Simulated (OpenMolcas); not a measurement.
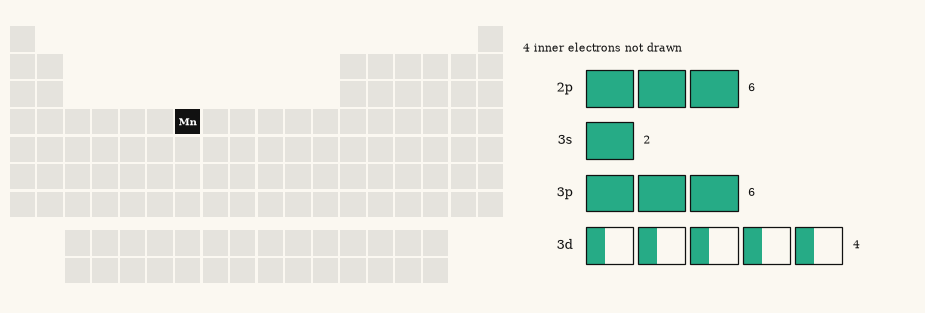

Left, the place of manganese in the periodic table; right, the outer shells of the leading configuration of the lowest level: a box for each of the 2l + 1 orbitals, shaded by the share of the shell that is filled, with the electron count at the right.

Mn³⁺: multiconfigurational calculation

- system: Mn³⁺, among 6 point charges of −2 e at 1.99 Å, octahedron (Oh), whose field is part of the energies.
- method: state-averaged SS-CASPT2, IPEA shift 0.25, imaginary shift 0.1 hartree, closed shells 3s 3p correlated, active space 4 electrons in the shell 3d, basis ANO-RCC-VTZP, DKH2 scalar Hamiltonian, spin-orbit coupling by RASSI with atomic mean-field integrals (OpenMolcas)

## Summary

| quantity | value |
| --- | --- |
| outcome | converged; degenerate states are split by up to 395 cm⁻¹ |
| energy of the lowest spin-free term | −1165.36374 hartree |
| energy of the lowest spin-orbit level | −1165.36416 hartree |
| CASPT2 correlation energy | −0.3690 hartree |
| largest spread among components of a term | 395.4 cm⁻¹ |
| lowest reference weight | 0.938 |
| hardware | 1 thread of Arm Neoverse V2, 24 GiB of memory available, shared host |
| wall time | 10 s |
| peak memory | 0.35 GiB |

## Remarks

The components of ³T2, which symmetry makes degenerate, are split by 395 cm⁻¹ in CASPT2, and those of 11 more by over 50 cm⁻¹. This is an artefact; the levels of such states rest on averages and are uncertain by about as much. To bear in mind: orbital doublet at a regular site, Jahn-Teller distortion not allowed for; point charges lack covalency, field too small at true ligand charges; small active space favours high spin, ground spin may be wrong.

## The input
```
&GATEWAY
Coord
1

Mn 0.0 0.0 0.0
Basis=ANO-RCC-VTZP
Group=XYZ
NoMove
AngMom=0.0 0.0 0.0
AMFI
XField
3 Angstrom 0
1.990000 0.000000 0.000000 -2.000000
0.000000 1.990000 0.000000 -2.000000
0.000000 0.000000 1.990000 -2.000000
&SEWARD
&RASSCF
FileOrb=start.orb
Symmetry=1
Spin=5
nActEl=4 0 0
Inactive=3 6
Ras2=5 0
CIRoot=5 5 1
SDav=5
CIMx=300
Iter=120 100
PrWF=0.3
OrbListing=Nothing
MaxOrb=0
>>> COPY $Project.JobIph JOB001
&RASSCF
FileOrb=start.orb
Symmetry=1
Spin=3
nActEl=4 0 0
Inactive=3 6
Ras2=5 0
CIRoot=45 45 1
SDav=45
CIMx=300
Iter=120 100
PrWF=0.3
OrbListing=Nothing
MaxOrb=0
>>> COPY $Project.JobIph JOB002
&RASSCF
FileOrb=start.orb
Symmetry=1
Spin=1
nActEl=4 0 0
Inactive=3 6
Ras2=5 0
CIRoot=50 50 1
SDav=50
CIMx=300
Iter=120 100
PrWF=0.3
OrbListing=Nothing
MaxOrb=0
>>> COPY $Project.JobIph JOB003
&RASSI
NrOfJobIphs=3 5 45 50
1 2 3 4 5
1 2 3 4 5 6 7 8 9 10 11 12 13 14 15 16 17 18 19 20 21 22 23 24 25 26 27
28 29 30 31 32 33 34 35 36 37 38 39 40 41 42 43 44 45
1 2 3 4 5 6 7 8 9 10 11 12 13 14 15 16 17 18 19 20 21 22 23 24 25 26 27
28 29 30 31 32 33 34 35 36 37 38 39 40 41 42 43 44 45 46 47 48 49 50
IphNames
JOB001
JOB002
JOB003
EJob
SpinOrbit
DIPRint=1.0
SOCoupling=1000.0
Subsets=2
Property=9
'ANGMOM' 1 'ANGMOM' 2 'ANGMOM' 3 'MLTPL  1' 1 'MLTPL  1' 2 'MLTPL  1' 3
'AMFI' 1 'AMFI' 2 'AMFI' 3
SOProperty=3
'ANGMOM' 1 'ANGMOM' 2 'ANGMOM' 3
>>> COPY JOB001 $Project.JobIph
&CASPT2
Multistate=5 1 2 3 4 5
NoMult
Frozen=2 3
IPEA=0.25
Imaginary=0.1
MaxIter=60
WThr=0.0 0.3 0.05
PrWF=0.5
NoMix
>>> COPY JOB002 $Project.JobIph
&CASPT2
Multistate=45 1 2 3 4 5 6 7 8 9 10 11 12 13 14 15 16 17 18 19 20 21 22
23 24 25 26 27 28 29 30 31 32 33 34 35 36 37 38 39 40 41 42 43 44 45
NoMult
Frozen=2 3
IPEA=0.25
Imaginary=0.1
MaxIter=60
WThr=0.0 0.3 0.05
PrWF=0.5
NoMix
>>> COPY JOB003 $Project.JobIph
&CASPT2
Multistate=50 1 2 3 4 5 6 7 8 9 10 11 12 13 14 15 16 17 18 19 20 21 22
23 24 25 26 27 28 29 30 31 32 33 34 35 36 37 38 39 40 41 42 43 44 45 46
47 48 49 50
NoMult
Frozen=2 3
IPEA=0.25
Imaginary=0.1
MaxIter=60
WThr=0.0 0.3 0.05
PrWF=0.5
NoMix
```

The file start.orb holds starting orbitals from an earlier step. A driver script formed the levels outside the program, from RASSI's spin-orbit matrix and the CASPT2 energies (for multi-state variants, the effective Hamiltonian), averaged over the components of each term or state. The log and the time are those of the CASPT2 step.

Run as:
```bash
OMP_NUM_THREADS=1 MOLCAS_MEM=1689 MOLCAS_PROJECT=a pymolcas a.inp > a.log  # once for each step of the input, in one work folder
```

## Log (extracts)
```
--- CASPT2 ---
Orbital specifications:
      -----------------------

      Symmetry species                           1   2
                                                ag  au
      Frozen orbitals                            2   3
      Inactive orbitals                          1   3
      Active orbitals                            5   0
      Secondary orbitals                        22  23
      Deleted orbitals                           0   0
      Number of basis functions                 30  29
Type of calculation                        SS-CASPT2
      Fock operator                              state-specific
      IPEA shift                                 0.25
      Real shift                                 0.00
      Imaginary shift                            0.10
      The input orbitals will be transformed to quasi-canonical
Reference energy:       -1164.9946929287
      E2 (Non-variational):      -0.3689383541
      Shift correction:          -0.0000733797
      E2 (Variational):          -0.3690117338
      Total energy:           -1165.3637046624
      Residual norm:              0.0000002771
      Reference weight:           0.95604
      Contributions to the CASPT2 correlation energy
      Active & Virtual Only:         -0.0448014312
      One Inactive Excited:          -0.1857240418
      Two Inactive Excited:          -0.1384128812
Reference energy:       -1164.9946929287
      E2 (Non-variational):      -0.3689998809
      Shift correction:          -0.0000734132
      E2 (Variational):          -0.3690732941
      Total energy:           -1165.3637662228
      Residual norm:              0.0000002720
      Reference weight:           0.95602
      Contributions to the CASPT2 correlation energy
      Active & Virtual Only:         -0.0448007009
      One Inactive Excited:          -0.1857885858
      Two Inactive Excited:          -0.1384105942
::    CASPT2 Root  1     Total energy:  -1165.36370466
::    CASPT2 Root  2     Total energy:  -1165.36376622
::    CASPT2 Root  3     Total energy:  -1165.34804981
::    CASPT2 Root  4     Total energy:  -1165.34804980
::    CASPT2 Root  5     Total energy:  -1165.34725226
--- CASPT2 ---
Orbital specifications:
      -----------------------

      Symmetry species                           1   2
                                                ag  au
      Frozen orbitals                            2   3
      Inactive orbitals                          1   3
      Active orbitals                            5   0
      Secondary orbitals                        22  23
      Deleted orbitals                           0   0
      Number of basis functions                 30  29
Type of calculation                        SS-CASPT2
      Fock operator                              state-specific
      IPEA shift                                 0.25
      Real shift                                 0.00
      Imaginary shift                            0.10
      The input orbitals will be transformed to quasi-canonical
Reference energy:       -1164.8952496059
      E2 (Non-variational):      -0.3762617999
      Shift correction:          -0.0000968442
      E2 (Variational):          -0.3763586441
      Total energy:           -1165.2716082500
      Residual norm:              0.0000006439
      Reference weight:           0.95419
      Contributions to the CASPT2 correlation energy
      Active & Virtual Only:         -0.0502207409
      One Inactive Excited:          -0.1895612815
      Two Inactive Excited:          -0.1364797775
Reference energy:       -1164.8952496058
      E2 (Non-variational):      -0.3762625273
      Shift correction:          -0.0000968442
      E2 (Variational):          -0.3763593715
      Total energy:           -1165.2716089774
      Residual norm:              0.0000006439
      Reference weight:           0.95419
      Contributions to the CASPT2 correlation energy
      Active & Virtual Only:         -0.0502208725
      One Inactive Excited:          -0.1895618657
      Two Inactive Excited:          -0.1364797891
::    CASPT2 Root  1     Total energy:  -1165.27160825
::    CASPT2 Root  2     Total energy:  -1165.27160898
::    CASPT2 Root  3     Total energy:  -1165.27168998
::    CASPT2 Root  4     Total energy:  -1165.26517850
::    CASPT2 Root  5     Total energy:  -1165.26500172
::    CASPT2 Root  6     Total energy:  -1165.26470581
::    CASPT2 Root  7     Total energy:  -1165.26466517
::    CASPT2 Root  8     Total energy:  -1165.26466415
::    CASPT2 Root  9     Total energy:  -1165.26108258
::    CASPT2 Root 10     Total energy:  -1165.26115182
::    CASPT2 Root 11     Total energy:  -1165.26119969
::    CASPT2 Root 12     Total energy:  -1165.25777911
::    CASPT2 Root 13     Total energy:  -1165.24851626
::    CASPT2 Root 14     Total energy:  -1165.24815708
::    CASPT2 Root 15     Total energy:  -1165.24854841
::    CASPT2 Root 16     Total energy:  -1165.24515833
::    CASPT2 Root 17     Total energy:  -1165.24509318
::    CASPT2 Root 18     Total energy:  -1165.24520457
::    CASPT2 Root 19     Total energy:  -1165.24871530
::    CASPT2 Root 20     Total energy:  -1165.23956813
::    CASPT2 Root 21     Total energy:  -1165.23954729
::    CASPT2 Root 22     Total energy:  -1165.23688728
::    CASPT2 Root 23     Total energy:  -1165.23802805
::    CASPT2 Root 24     Total energy:  -1165.23802330
::    CASPT2 Root 25     Total energy:  -1165.22674527
::    CASPT2 Root 26     Total energy:  -1165.22634971
::    CASPT2 Root 27     Total energy:  -1165.22659004
::    CASPT2 Root 28     Total energy:  -1165.22511738
::    CASPT2 Root 29     Total energy:  -1165.22528970
::    CASPT2 Root 30     Total energy:  -1165.22529200
--- CASPT2 ---
Orbital specifications:
      -----------------------

      Symmetry species                           1   2
                                                ag  au
      Frozen orbitals                            2   3
      Inactive orbitals                          1   3
      Active orbitals                            5   0
      Secondary orbitals                        22  23
      Deleted orbitals                           0   0
      Number of basis functions                 30  29
Type of calculation                        SS-CASPT2
      Fock operator                              state-specific
      IPEA shift                                 0.25
      Real shift                                 0.00
      Imaginary shift                            0.10
      The input orbitals will be transformed to quasi-canonical
Reference energy:       -1164.8423822783
      E2 (Non-variational):      -0.3816154017
      Shift correction:          -0.0000925031
      E2 (Variational):          -0.3817079048
      Total energy:           -1165.2240901831
      Residual norm:              0.0000003697
      Reference weight:           0.95351
      Contributions to the CASPT2 correlation energy
      Active & Virtual Only:         -0.0521351707
      One Inactive Excited:          -0.1934144293
      Two Inactive Excited:          -0.1360658017
Reference energy:       -1164.8423822783
      E2 (Non-variational):      -0.3820413119
      Shift correction:          -0.0000931778
      E2 (Variational):          -0.3821344897
      Total energy:           -1165.2245167680
      Residual norm:              0.0000003873
      Reference weight:           0.95338
      Contributions to the CASPT2 correlation energy
      Active & Virtual Only:         -0.0522744366
      One Inactive Excited:          -0.1935993254
      Two Inactive Excited:          -0.1361675498
::    CASPT2 Root  1     Total energy:  -1165.22409018
::    CASPT2 Root  2     Total energy:  -1165.22451677
::    CASPT2 Root  3     Total energy:  -1165.22535630
::    CASPT2 Root  4     Total energy:  -1165.22402391
::    CASPT2 Root  5     Total energy:  -1165.22411705
::    CASPT2 Root  6     Total energy:  -1165.21738893
::    CASPT2 Root  7     Total energy:  -1165.21961882
::    CASPT2 Root  8     Total energy:  -1165.21934977
::    CASPT2 Root  9     Total energy:  -1165.21934221
::    CASPT2 Root 10     Total energy:  -1165.21949286
::    CASPT2 Root 11     Total energy:  -1165.21460389
::    CASPT2 Root 12     Total energy:  -1165.21451985
::    CASPT2 Root 13     Total energy:  -1165.21443127
::    CASPT2 Root 14     Total energy:  -1165.19991882
::    CASPT2 Root 15     Total energy:  -1165.19991893
::    CASPT2 Root 16     Total energy:  -1165.19972250
::    CASPT2 Root 17     Total energy:  -1165.20349648
::    CASPT2 Root 18     Total energy:  -1165.20376556
::    CASPT2 Root 19     Total energy:  -1165.19523766
::    CASPT2 Root 20     Total energy:  -1165.18156299
::    CASPT2 Root 21     Total energy:  -1165.18158719
::    CASPT2 Root 22     Total energy:  -1165.18130576
::    CASPT2 Root 23     Total energy:  -1165.18397306
::    CASPT2 Root 24     Total energy:  -1165.18401971
::    CASPT2 Root 25     Total energy:  -1165.16860960
::    CASPT2 Root 26     Total energy:  -1165.16326999
::    CASPT2 Root 27     Total energy:  -1165.16323719
::    CASPT2 Root 28     Total energy:  -1165.16334587
::    CASPT2 Root 29     Total energy:  -1165.14768553
::    CASPT2 Root 30     Total energy:  -1165.14785173
```

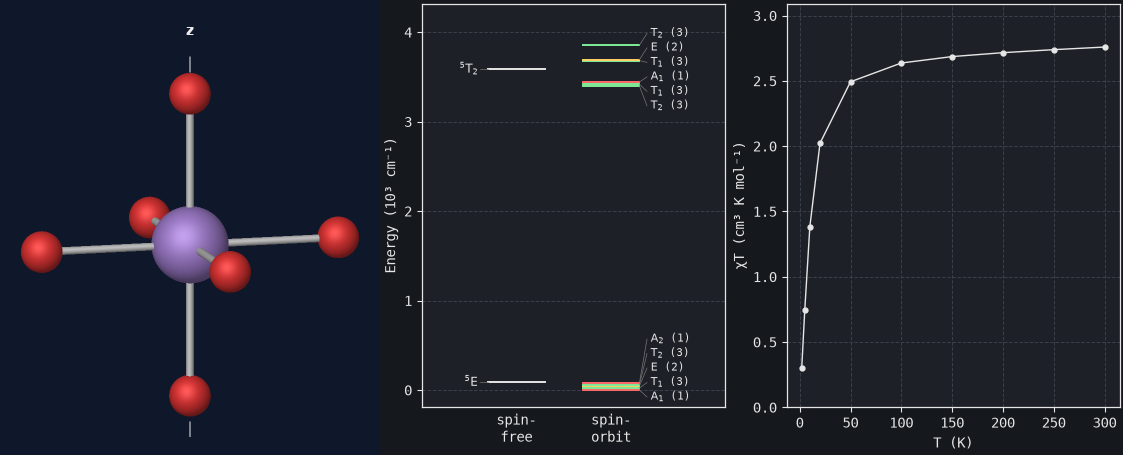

Mn³⁺ (3d⁴) among 6 point charges of −2 e at 1.99 Å, arranged as: octahedron (Oh), with its levels and susceptibility. Labels give the representation in O, Td, D4 or D3 as the site allows (double group for half-integer spin) where it could be assigned and, in brackets, the degeneracy; spin-free states, where drawn, share the zero of the spin-orbit levels. Powder susceptibility by Van Vleck's formula. The ground level is A₁, non-degenerate, 100 % from states of spin multiplicity 5. The next level lies at 22 cm⁻¹ (T₁). The lowest spin-free state is ⁵E, from the free-ion D term; of the same spin there follows at 3,500 cm⁻¹ (⁵T₂) above it. χT is 0.299 cm³ K mol⁻¹ at 2 K and 2.76 at 300 K, an effective moment of 4.70 μB.
